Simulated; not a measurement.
# MnPSe₃: crystal structure

MnPSe₃ (space group R3̄, No. 148); a = 6.146 Å and c = 17.340 Å. This is the relaxed structure, by LDA.

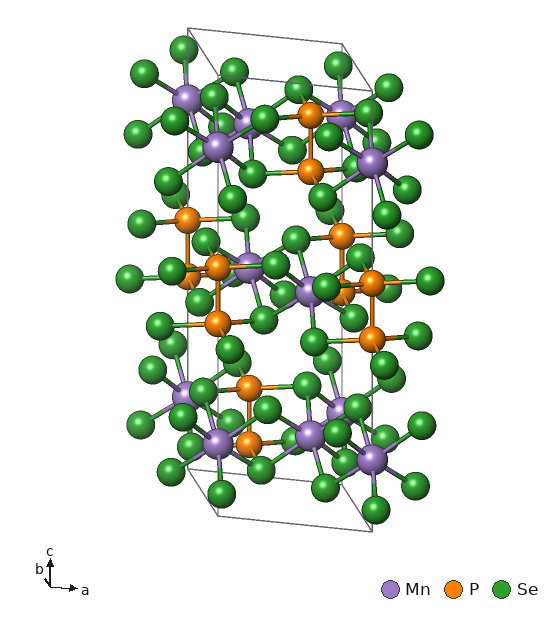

The frame is the conventional cell. Atoms beyond the cell are drawn where they complete the neighbours of those inside.

**How many Se atoms surround each Mn, and how are they arranged?** Six Se, at the corners of a distorted octahedron, 2.39–2.42 Å away.

**How many P or Se atoms surround each P, and how far away?** Three Se and one P, 2.21–2.32 Å away.

**And seen from Se: to which atoms is it bound?** To two Mn and one P.

Measured cost: 11 s on 1 × NVIDIA GB200 (shared by up to 2 runs) with 16 threads of Arm Neoverse V2, shared host (cell relaxation, LDA, spin-polarised, MnPSe3, 10 atoms, k-mesh 9×9×9, cutoff 420 eV).
